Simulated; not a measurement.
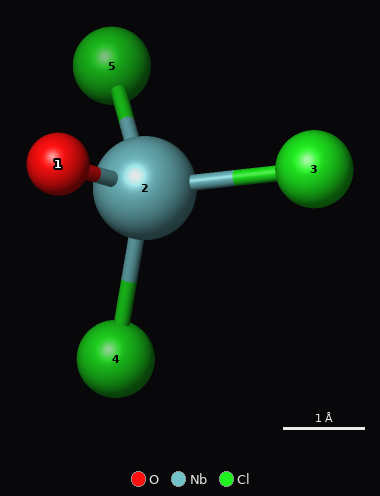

*The input geometry (ball-and-stick view, seen at a tilt; atoms are numbered from 1 in the order of the input). Sticks mark near contacts.*

## Molecular dynamics of NbCl₃O (part 1 of 2)

System: NbCl₃O, SMILES [O]=[Nb]([Cl])([Cl])[Cl].
Method: RKS BLYP/def2-SVP.

The geometry comes from this level: PBE0-D4/def2-TZVP. Figures and captions count atoms from 1; the log counts them from 0 in places.

### The program's output
```
Functional definition: BLYP
  name "BLYP"
  cite "Becke, Phys. Rev. A 38, 3098 (1988) doi:10.1103/PhysRevA.38.3098"
  cite "Lee, Yang & Parr, Phys. Rev. B 37, 785 (1988) doi:10.1103/PhysRevB.37.785"
  parameter beta = 0.0042
  parameter a = 0.04918
  parameter b = 0.132
  parameter c = 0.2533
  parameter d = 0.349
  exchange = b88_x(beta = beta)
  correlation = lyp_c(a = a, b = b, c = c, d = d)
1005 factors; their error is unknown
mean field evaluation 1: about -41148.7924 eV, gradient 7.2e1 eV
mean field evaluation 2: about -40928.2633 eV, gradient 2.5e2 eV
mean field evaluation 4: about -41150.5201 eV, gradient 5.7e1 eV
mean field evaluation 8: about -41158.5313 eV, gradient 6.9e-1 eV
mean field evaluation 16: about -41158.4841 eV, gradient 4.3e-3 eV
mean field -41158.48412655 eV, -1512.5463934283 hartree, gradient 4.4e-5 eV, S^2 0.000000; 0 other end points of the search recorded, 0 dependent functions left out
the calculation of the forces begins
reference -41158.48452320 eV, -1512.5464080046 hartree; 36, 36 occupied and 63, 63 virtual orbitals, 1005 factors
md step     0: t =     0.00 fs  T =  1000.0 K  F+E_penalty+E_count = -41158.48412655 eV  E_kin = 0.387780 eV  conserved = -41158.09634656 eV  (30 SCF iters)
these checks for a lower state are left out or cut short: starts, cluster_reference, orbital_swaps, neighbouring_geometries, increment
1005 factors; their error is unknown
mean field -41158.42919750 eV, -1512.5443748229 hartree, gradient 1.3e-5 eV, S^2 0.000000; 0 other end points of the search recorded, 0 dependent functions left out
the calculation of the forces begins
reference -41158.42959355 eV, -1512.5443893775 hartree; 36, 36 occupied and 63, 63 virtual orbitals, 1005 factors
md step     1: t =     2.00 fs  T =   861.8 K  F+E_penalty+E_count = -41158.42919750 eV  E_kin = 0.334207 eV  conserved = -41158.09499090 eV  (31 SCF iters)
[... from here on the SCF iterations and repeated set-up lines of each step are left out, up to the last step ...]
md step     2: t =     4.00 fs  T =   753.7 K  F+E_penalty+E_count = -41158.38657596 eV  E_kin = 0.292252 eV  conserved = -41158.09432402 eV  (30 SCF iters)
md step     3: t =     6.00 fs  T =   700.6 K  F+E_penalty+E_count = -41158.36644552 eV  E_kin = 0.271672 eV  conserved = -41158.09477323 eV  (30 SCF iters)
md step     4: t =     8.00 fs  T =   687.3 K  F+E_penalty+E_count = -41158.36236391 eV  E_kin = 0.266536 eV  conserved = -41158.09582814 eV  (31 SCF iters)
md step     5: t =    10.00 fs  T =   675.5 K  F+E_penalty+E_count = -41158.35855036 eV  E_kin = 0.261954 eV  conserved = -41158.09659662 eV  (31 SCF iters)
md step     6: t =    12.00 fs  T =   635.4 K  F+E_penalty+E_count = -41158.34298787 eV  E_kin = 0.246382 eV  conserved = -41158.09660590 eV  (31 SCF iters)
md step     7: t =    14.00 fs  T =   564.5 K  F+E_penalty+E_count = -41158.31487909 eV  E_kin = 0.218888 eV  conserved = -41158.09599130 eV  (31 SCF iters)
md step     8: t =    16.00 fs  T =   484.7 K  F+E_penalty+E_count = -41158.28314046 eV  E_kin = 0.187964 eV  conserved = -41158.09517640 eV  (32 SCF iters)
md step     9: t =    18.00 fs  T =   427.1 K  F+E_penalty+E_count = -41158.26017608 eV  E_kin = 0.165634 eV  conserved = -41158.09454257 eV  (32 SCF iters)
md step    10: t =    20.00 fs  T =   416.6 K  F+E_penalty+E_count = -41158.25586656 eV  E_kin = 0.161558 eV  conserved = -41158.09430818 eV  (32 SCF iters)
md step    11: t =    22.00 fs  T =   462.5 K  F+E_penalty+E_count = -41158.27391015 eV  E_kin = 0.179367 eV  conserved = -41158.09454310 eV  (31 SCF iters)
md step    12: t =    24.00 fs  T =   555.3 K  F+E_penalty+E_count = -41158.31054570 eV  E_kin = 0.215337 eV  conserved = -41158.09520885 eV  (32 SCF iters)
md step    13: t =    26.00 fs  T =   668.0 K  F+E_penalty+E_count = -41158.35519870 eV  E_kin = 0.259043 eV  conserved = -41158.09615612 eV  (32 SCF iters)
md step    14: t =    28.00 fs  T =   763.2 K  F+E_penalty+E_count = -41158.39305414 eV  E_kin = 0.295962 eV  conserved = -41158.09709245 eV  (31 SCF iters)
md step    15: t =    30.00 fs  T =   805.4 K  F+E_penalty+E_count = -41158.40989830 eV  E_kin = 0.312308 eV  conserved = -41158.09759002 eV  (31 SCF iters)
md step    16: t =    32.00 fs  T =   777.6 K  F+E_penalty+E_count = -41158.39879757 eV  E_kin = 0.301540 eV  conserved = -41158.09725764 eV  (31 SCF iters)
md step    17: t =    34.00 fs  T =   695.2 K  F+E_penalty+E_count = -41158.36570854 eV  E_kin = 0.269597 eV  conserved = -41158.09611143 eV  (31 SCF iters)
md step    18: t =    36.00 fs  T =   602.8 K  F+E_penalty+E_count = -41158.32859634 eV  E_kin = 0.233769 eV  conserved = -41158.09482725 eV  (30 SCF iters)
md step    19: t =    38.00 fs  T =   548.2 K  F+E_penalty+E_count = -41158.30694992 eV  E_kin = 0.212591 eV  conserved = -41158.09435935 eV  (32 SCF iters)
md step    20: t =    40.00 fs  T =   548.5 K  F+E_penalty+E_count = -41158.30774441 eV  E_kin = 0.212692 eV  conserved = -41158.09505230 eV  (32 SCF iters)
md step    21: t =    42.00 fs  T =   578.2 K  F+E_penalty+E_count = -41158.32047555 eV  E_kin = 0.224199 eV  conserved = -41158.09627695 eV  (32 SCF iters)
md step    22: t =    44.00 fs  T =   591.0 K  F+E_penalty+E_count = -41158.32627735 eV  E_kin = 0.229188 eV  conserved = -41158.09708943 eV  (32 SCF iters)
md step    23: t =    46.00 fs  T =   554.3 K  F+E_penalty+E_count = -41158.31196809 eV  E_kin = 0.214927 eV  conserved = -41158.09704093 eV  (33 SCF iters)
md step    24: t =    48.00 fs  T =   466.7 K  F+E_penalty+E_count = -41158.27728674 eV  E_kin = 0.180974 eV  conserved = -41158.09631256 eV  (32 SCF iters)
md step    25: t =    50.00 fs  T =   354.3 K  F+E_penalty+E_count = -41158.23274835 eV  E_kin = 0.137395 eV  conserved = -41158.09535296 eV  (31 SCF iters)
md step    26: t =    52.00 fs  T =   253.8 K  F+E_penalty+E_count = -41158.19297324 eV  E_kin = 0.098418 eV  conserved = -41158.09455485 eV  (32 SCF iters)
md step    27: t =    54.00 fs  T =   196.7 K  F+E_penalty+E_count = -41158.17043280 eV  E_kin = 0.076285 eV  conserved = -41158.09414792 eV  (32 SCF iters)
md step    28: t =    56.00 fs  T =   199.5 K  F+E_penalty+E_count = -41158.17156991 eV  E_kin = 0.077350 eV  conserved = -41158.09422002 eV  (32 SCF iters)
md step    29: t =    58.00 fs  T =   259.1 K  F+E_penalty+E_count = -41158.19524014 eV  E_kin = 0.100491 eV  conserved = -41158.09474930 eV  (32 SCF iters)
md step    30: t =    60.00 fs  T =   354.6 K  F+E_penalty+E_count = -41158.23309548 eV  E_kin = 0.137502 eV  conserved = -41158.09559346 eV  (33 SCF iters)
md step    31: t =    62.00 fs  T =   452.8 K  F+E_penalty+E_count = -41158.27204208 eV  E_kin = 0.175591 eV  conserved = -41158.09645156 eV  (32 SCF iters)
md step    32: t =    64.00 fs  T =   521.7 K  F+E_penalty+E_count = -41158.29917407 eV  E_kin = 0.202291 eV  conserved = -41158.09688355 eV  (33 SCF iters)
md step    33: t =    66.00 fs  T =   546.8 K  F+E_penalty+E_count = -41158.30856155 eV  E_kin = 0.212045 eV  conserved = -41158.09651617 eV  (31 SCF iters)
md step    34: t =    68.00 fs  T =   544.4 K  F+E_penalty+E_count = -41158.30653953 eV  E_kin = 0.211109 eV  conserved = -41158.09543027 eV  (32 SCF iters)
md step    35: t =    70.00 fs  T =   555.8 K  F+E_penalty+E_count = -41158.30989712 eV  E_kin = 0.215533 eV  conserved = -41158.09436395 eV  (32 SCF iters)
md step    36: t =    72.00 fs  T =   620.0 K  F+E_penalty+E_count = -41158.33464545 eV  E_kin = 0.240416 eV  conserved = -41158.09422898 eV  (32 SCF iters)
md step    37: t =    74.00 fs  T =   741.4 K  F+E_penalty+E_count = -41158.38273675 eV  E_kin = 0.287511 eV  conserved = -41158.09522550 eV  (32 SCF iters)
md step    38: t =    76.00 fs  T =   883.4 K  F+E_penalty+E_count = -41158.43919951 eV  E_kin = 0.342576 eV  conserved = -41158.09662345 eV  (32 SCF iters)
md step    39: t =    78.00 fs  T =   993.3 K  F+E_penalty+E_count = -41158.48269100 eV  E_kin = 0.385179 eV  conserved = -41158.09751178 eV  (32 SCF iters)
md step    40: t =    80.00 fs  T =  1035.5 K  F+E_penalty+E_count = -41158.49907774 eV  E_kin = 0.401543 eV  conserved = -41158.09753432 eV  (31 SCF iters)
md step    41: t =    82.00 fs  T =  1006.7 K  F+E_penalty+E_count = -41158.48730295 eV  E_kin = 0.390382 eV  conserved = -41158.09692046 eV  (32 SCF iters)
md step    42: t =    84.00 fs  T =   929.2 K  F+E_penalty+E_count = -41158.45644550 eV  E_kin = 0.360339 eV  conserved = -41158.09610678 eV  (32 SCF iters)
md step    43: t =    86.00 fs  T =   834.8 K  F+E_penalty+E_count = -41158.41916938 eV  E_kin = 0.323723 eV  conserved = -41158.09544631 eV  (32 SCF iters)
md step    44: t =    88.00 fs  T =   750.3 K  F+E_penalty+E_count = -41158.38606944 eV  E_kin = 0.290941 eV  conserved = -41158.09512805 eV  (33 SCF iters)
md step    45: t =    90.00 fs  T =   689.1 K  F+E_penalty+E_count = -41158.36243427 eV  E_kin = 0.267224 eV  conserved = -41158.09521031 eV  (32 SCF iters)
md step    46: t =    92.00 fs  T =   648.7 K  F+E_penalty+E_count = -41158.34718736 eV  E_kin = 0.251538 eV  conserved = -41158.09564938 eV  (32 SCF iters)
md step    47: t =    94.00 fs  T =   612.1 K  F+E_penalty+E_count = -41158.33363668 eV  E_kin = 0.237349 eV  conserved = -41158.09628790 eV  (32 SCF iters)
md step    48: t =    96.00 fs  T =   555.3 K  F+E_penalty+E_count = -41158.31217527 eV  E_kin = 0.215351 eV  conserved = -41158.09682410 eV  (32 SCF iters)
md step    49: t =    98.00 fs  T =   460.0 K  F+E_penalty+E_count = -41158.27520900 eV  E_kin = 0.178359 eV  conserved = -41158.09684952 eV  (32 SCF iters)
these checks for a lower state are left out or cut short: starts, cluster_reference, orbital_swaps, neighbouring_geometries, increment
1005 factors; their error is unknown
mean field evaluation 416: about -41158.2234 eV, gradient 1.4e-5 eV
mean field -41158.22337863 eV, -1512.5368111188 hartree, gradient 1.4e-5 eV, S^2 0.000000; 0 other end points of the search recorded, 0 dependent functions left out
the calculation of the forces begins
reference -41158.22377261 eV, -1512.5368255974 hartree; 36, 36 occupied and 63, 63 virtual orbitals, 1005 factors
1005 factors; their error is unknown
mean field -41158.22337863 eV, -1512.5368111188 hartree, gradient 1.4e-5 eV, S^2 0.000000; 1 other end points of the search recorded, 0 dependent functions left out
the calculation of the forces begins
reference -41158.22377261 eV, -1512.5368255974 hartree; 36, 36 occupied and 63, 63 virtual orbitals, 1005 factors
md step    50: t =   100.00 fs  T =   328.3 K  F+E_penalty+E_count = -41158.22337863 eV  E_kin = 0.127297 eV  conserved = -41158.09608162 eV  (32 SCF iters)
```

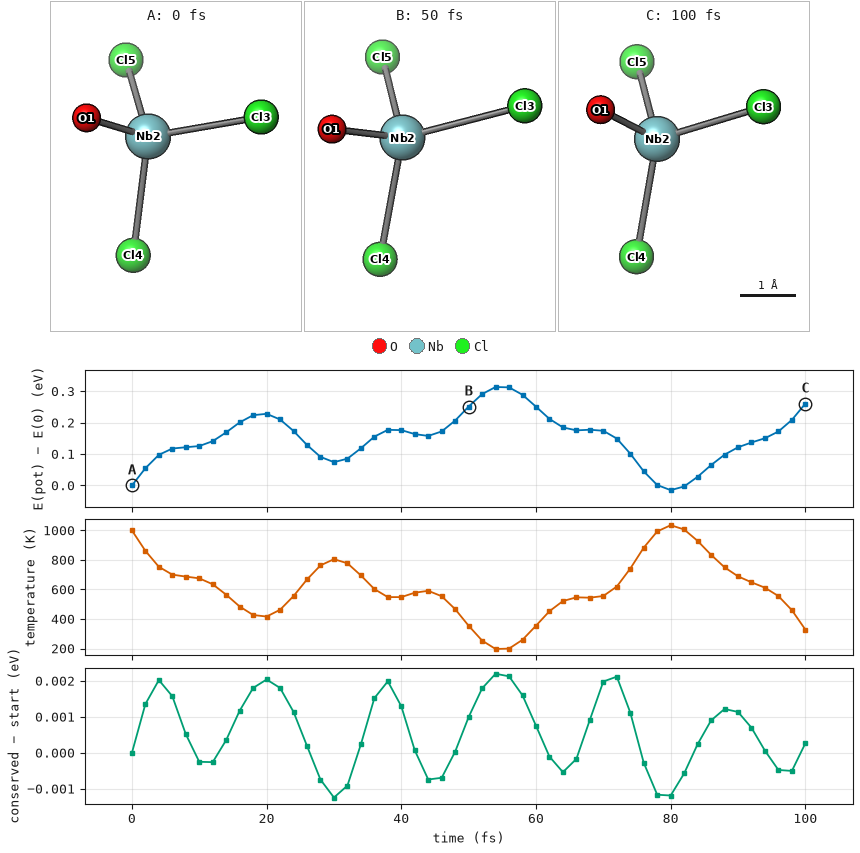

*Frames of the molecular dynamics (ball-and-stick, seen at a tilt) above the curves, on which the letters mark them.*

The trajectory kept here has 51 frames over 100 fs. The temperature starts at 1000 K, ranges from 197 to 1035 K and averages 590 K over the second half. The potential energy ends 0.261 eV above its first value. The conserved quantity stays within 0.0034 eV. After an unweighted best fit of the last frame on the first, the root-mean-square displacement is 0.14 Å.

```
Total energy: -41158.22377261 eV, -1512.5368255974 hartree
Atom 0 at    -0.649324    -0.159472     1.596866 Å, force    -1.128007    -0.084923     1.342584 eV/Å
Atom 1 at    -0.048517    -0.068080     0.024828 Å, force    -0.755324     0.603653    -0.495183 eV/Å
Atom 2 at     1.690415    -1.395654     0.170772 Å, force     1.936559    -1.711424    -0.199197 eV/Å
Atom 3 at    -1.619034    -0.375590    -1.614466 Å, force    -0.572398    -0.281156    -0.444401 eV/Å
Atom 4 at     0.806147     1.989045    -0.123401 Å, force     0.519170     1.473849    -0.203804 eV/Å
Dipole moment:     0.132024    -0.047953    -0.248373 e Å
```

Timing: the run behind this (5 atoms in its input) took 51 s of wall time on 4 threads of Arm Neoverse V2. Launch command: `dft run in.yaml --threads 4 --pin off --events-out ev --progress --plain --max-ram 10444MiB`. The host was shared with other jobs. The program was a development build.
